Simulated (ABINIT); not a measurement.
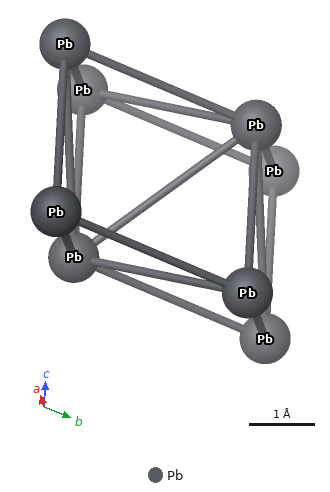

*The structure as given in the input (ball-and-stick view of the reduced cell, seen at an oblique angle). An atom can appear more than once, as a periodic image.*

Positron calculation, with input and output: Pb (part 1 of 2)

- system: Pb (P-1, 1 atom in the cell)
- method: Kohn-Sham DFT of a periodic cell, PBEsol, JTH PAW PBE v2.0 sp, no spin polarisation (ABINIT 10.8.3)

The structure derives from an entry of the Crystallography Open Database. Some settings of this run were made unusual or wrong on purpose. The geometry was changed: volume scaled by 0.96.

The input
```
ndtset 2

pp_dirpath "./"
pseudos "Pb.GGA_PBE-JTH_sp.xml"

acell 3*1.0 Angstrom
rprim
     0.0190723327     2.4295838235     2.4196611968
     2.4690305996    -0.0066553791     2.4453889086
     2.4477893715     2.4340703072     0.0145858490
ntypat 1
znucl 82
natom 1
typat 1
chkprim 0
chksymtnons 0
tolsym 1.0e-6
xred
            0.0            0.0            0.0

ecut 11.0
pawecutdg 22.0

ixc -116133

nstep 50

iomode 3
prteig 0
prtebands 0
prtwf 0

kptopt1 1
ngkpt1 6 6 6
nshiftk1 1
shiftk1 0.0 0.0 0.0
nband1 6
occopt1 7
tsmear1 0.00499791
tolvrs1 1.0e-10
prtden1 1

positron2 1
ixcpositron2 1
getden2 1
kptopt2 0
nkpt2 1
kpt2 0.0 0.0 0.0
nband2 8
occopt2 1
posocc2 1.0
toldfe2 1.0e-7
nline2 10
nnsclo2 2
optforces2 0
optstress2 0
prtden2 0
```

Hardware: 1 thread of Arm Neoverse V1, 112 GiB of memory available, shared host.

Run as:
```bash
abinit run.abi > log 2>&1
```

Output
```
.Version 10.8.3 of ABINIT
 DATASET    1 : space group P-1 (#  2); Bravais aP (primitive triclinic)
================================================================================
 Values of the parameters that define the memory need for DATASET  1.
     intxc =       0    ionmov =       0      iscf =      17    lmnmax =      13
     lnmax =       5     mgfft =      20  mpssoang =       3    mqgrid =    3001
     natom =       1  nloc_mem =       2    nspden =       1   nspinor =       1
    nsppol =       1      nsym =       2    n1xccc =       1    ntypat =       1
    occopt =       7   xclevel =       2
       mpw =         348          nfft =        8000          nkpt =         112
 PAW method is used; the additional fine FFT grid is defined by:
   mgfftf=        30    nfftf =     27000
================================================================================
================================================================================

 DATASET    2 : space group P-1 (#  2); Bravais aP (primitive triclinic)
================================================================================
 Values of the parameters that define the memory need for DATASET  2.
     intxc =       0    ionmov =       0      iscf =      17    lmnmax =      13
     lnmax =       5     mgfft =      20  mpssoang =       3    mqgrid =    3001
     natom =       1  nloc_mem =       2    nspden =       1   nspinor =       1
    nsppol =       1      nsym =       2    n1xccc =       1    ntypat =       1
    occopt =       1   xclevel =       2
       mpw =         166          nfft =        8000          nkpt =           1
 PAW method is used; the additional fine FFT grid is defined by:
   mgfftf=        30    nfftf =     27000
================================================================================
================================================================================

--------------------------------------------------------------------------------
------------- Echo of variables that govern the present computation ------------
--------------------------------------------------------------------------------
 -outvars: echo values of preprocessed input variables --------
            acell      1.8897261259E+00  1.8897261259E+00  1.8897261259E+00 Bohr
              amu      2.07200000E+02
          chkprim           0
      chksymtnons           0
             ecut      1.10000000E+01 Hartree
           getden1          0
           getden2          1
                       outvar_i_n : Printing only first  50 k-points.
              ixc     -116133
           jdtset        1    2
                       outvar_i_n : Printing only first  50 k-points.
           kptopt1          1
           kptopt2          0
         kptrlatt        6    0    0      0    6    0      0    0    6
          kptrlen1     3.87550839E+01
          kptrlen2     3.00000000E+01
            natom           1
            nband1          6
            nband2          8
           ndtset           2
            ngfft          20      20      20
          ngfftdg          30      30      30
             nkpt1        112
             nkpt2          1
            nline1          4
            nline2         10
           nnsclo1          0
           nnsclo2          2
            nstep          50
             nsym           2
           ntypat           1
                       prtocc : prtvol=0, do not print more k-points.
           occopt1          7
           occopt2          1
        optforces1          2
        optforces2          0
        optstress1          1
        optstress2          0
        pawecutdg      2.20000000E+01 Hartree
         positron1          0
         positron2          1
           prtden1          1
           prtden2          0
        prtebands           0
           prteig           0
            prtwf           0
            rprim      1.9072332700E-02  2.4295838235E+00  2.4196611968E+00
                       2.4690305996E+00 -6.6553791000E-03  2.4453889086E+00
                       2.4477893715E+00  2.4340703072E+00  1.4585849000E-02
           shiftk1     0.00000000E+00  0.00000000E+00  0.00000000E+00
           shiftk2     5.00000000E-01  5.00000000E-01  5.00000000E-01
          spgroup           2
           toldfe1     0.00000000E+00 Hartree
           toldfe2     1.00000000E-07 Hartree
           tolsym      1.00000000E-06
           tolvrs1     1.00000000E-10
           tolvrs2     0.00000000E+00
           tsmear1     4.99791000E-03 Hartree
           tsmear2     1.00000000E-02 Hartree
            typat      1
           useylm           1
                       outvars : Printing only first  50 k-points.
            znucl       82.00000

================================================================================

 chkinp: Checking input parameters for consistency, jdtset=   1.

 chkinp: Checking input parameters for consistency, jdtset=   2.

================================================================================
== DATASET  1 ==================================================================

--- !DatasetInfo
iteration_state: {dtset: 1, }
dimensions: {natom: 1, nkpt: 112, mband: 6, nsppol: 1, nspinor: 1, nspden: 1, mpw: 348, }
cutoff_energies: {ecut:  11.0, pawecutdg:  22.0, }
electrons: {nelect:   4.00000000E+00, charge:   0.00000000E+00, occopt:   7.00000000E+00, tsmear:   4.99791000E-03, }
meta: {optdriver: 0, ionmov: 0, optcell: 0, iscf: 17, paral_kgb: 0, }
...

 Real(R)+Recip(G) space primitive vectors, cartesian coordinates (Bohr,Bohr^-1):
 R(1)=  0.0360415  4.5912480  4.5724970  G(1)= -0.1089043  0.1088574  0.1102534
 R(2)=  4.6657916 -0.0125768  4.6211153  G(2)=  0.1071084 -0.1083590  0.1079591
 R(3)=  4.6256515  4.5997263  0.0275633  G(3)=  0.1089964  0.1084512 -0.1097550
 Unit cell volume ucvol=  1.9518247E+02 bohr^3
 Angles (23,13,12)=  5.96403073E+01  5.95673313E+01  6.00558255E+01 degrees

 Coarse grid specifications (used for wave-functions):

 getcut: wavevector=  0.0000  0.0000  0.0000  ngfft=  20  20  20
         ecut(hartree)=     11.000   => boxcut(ratio)=   2.04000

 Fine grid specifications (used for densities):

 getcut: wavevector=  0.0000  0.0000  0.0000  ngfft=  30  30  30
         ecut(hartree)=     22.000   => boxcut(ratio)=   2.16580

--- Pseudopotential description ------------------------------------------------
- pspini: atom type   1  psp file is ./Pb.GGA_PBE-JTH_sp.xml
 Pseudopotential format is: paw10
 basis_size (lnmax)=  5 (lmn_size= 13), orbitals=   0   0   1   1   2
 Spheres core radius: rc_sph= 2.91365156
 Shapefunction is SIN type: shapef(r)=[sin(pi*r/rshp)/(pi*r/rshp)]**2
 Radius for shape functions =  2.21205640
 Compensation charge density is not taken into account in XC energy/potential

   1.63392731E+02                                ecore*ucvol(ha*bohr**3)
--------------------------------------------------------------------------------

================================================================================

--- !BeginCycle
iteration_state: {dtset: 1, }
solver: {iscf: 17, nstep: 50, nline: 4, wfoptalg: 10, }
tolerances: {tolvrs: 1.00E-10, }
...

     iter   Etot(hartree)      deltaE(h)  residm     nres2
 ETOT  1  -3.6807197256270    -3.681E+00 1.490E-01 7.132E-02
 ETOT  2  -3.7126817882866    -3.196E-02 1.420E-03 6.768E-03
 ETOT  3  -3.7125169422468     1.648E-04 5.580E-04 1.997E-03
 ETOT  4  -3.7124951257471     2.182E-05 5.078E-04 2.946E-05
 ETOT  5  -3.7124916038079     3.522E-06 2.896E-05 5.386E-06
 ETOT  6  -3.7124914481332     1.557E-07 3.774E-06 4.019E-07
 ETOT  7  -3.7124914503485    -2.215E-09 5.484E-07 1.356E-07
 ETOT  8  -3.7124914481999     2.149E-09 1.349E-07 2.400E-08
 ETOT  9  -3.7124914481633     3.660E-11 5.969E-08 1.048E-10
 ETOT 10  -3.7124914481609     2.338E-12 1.455E-08 6.633E-11

 At SCF step   10       nres2   =  6.63E-11 < tolvrs=  1.00E-10 =>converged.

 Cartesian components of stress tensor (hartree/bohr^3)
  sigma(1 1)= -1.25720448E-04  sigma(3 2)=  9.70988973E-06
  sigma(2 2)= -1.10586040E-04  sigma(3 1)= -3.64927156E-05
  sigma(3 3)= -1.07772238E-04  sigma(2 1)=  5.44114295E-06

--- !ResultsGS
iteration_state: {dtset: 1, }
comment   : Summary of ground state results
lattice_vectors:
- [  0.0360415,   4.5912480,   4.5724970, ]
- [  4.6657916,  -0.0125768,   4.6211153, ]
- [  4.6256515,   4.5997263,   0.0275633, ]
lattice_lengths: [   6.47986,    6.56692,    6.52341, ]
lattice_angles: [ 59.640,  59.567,  60.056, ] # degrees, (23, 13, 12)
lattice_volume:   1.9518247E+02
convergence: {deltae:  2.338E-12, res2:  6.633E-11, residm:  1.455E-08, diffor: null, }
etotal    :  -3.71249145E+00
entropy   :   0.00000000E+00
fermie    :   2.10750972E-02
cartesian_stress_tensor: # hartree/bohr^3
- [ -1.25720448E-04,   5.44114295E-06,  -3.64927156E-05, ]
- [  5.44114295E-06,  -1.10586040E-04,   9.70988973E-06, ]
- [ -3.64927156E-05,   9.70988973E-06,  -1.07772238E-04, ]
pressure_GPa:   3.3744E+00
xred      :
- [  0.0000E+00,   0.0000E+00,   0.0000E+00, Pb]
cartesian_forces: # hartree/bohr
- [ -0.00000000E+00,  -0.00000000E+00,  -0.00000000E+00, ]
force_length_stats: {min:   0.00000000E+00, max:   0.00000000E+00, mean:   0.00000000E+00, }
...

 Integrated electronic density in atomic spheres:
 ------------------------------------------------
 Atom  Sphere_radius  Integrated_density
    1        2.91365          2.73377461

================================================================================

 ----iterations are completed or convergence reached----

 Mean square residual over all n,k,spin=   59.297E-12; max=  14.550E-09
 reduced coordinates (array xred) for    1 atoms
       0.000000000000      0.000000000000      0.000000000000
 rms dE/dt=  0.0000E+00; max dE/dt=  0.0000E+00; dE/dt below (all hartree)
    1       0.000000000000      0.000000000000      0.000000000000

 cartesian coordinates (angstrom) at end:
    1      0.00000000000000     0.00000000000000     0.00000000000000

 cartesian forces (hartree/bohr) at end:
    1     -0.00000000000000    -0.00000000000000    -0.00000000000000
 frms,max,avg= 0.0000000E+00 0.0000000E+00   0.000E+00  0.000E+00  0.000E+00 h/b
```

Cost: the ABINIT run behind this took 6.5 s of wall time on one thread of Arm Neoverse V1. The machine was shared, so the time is rough.
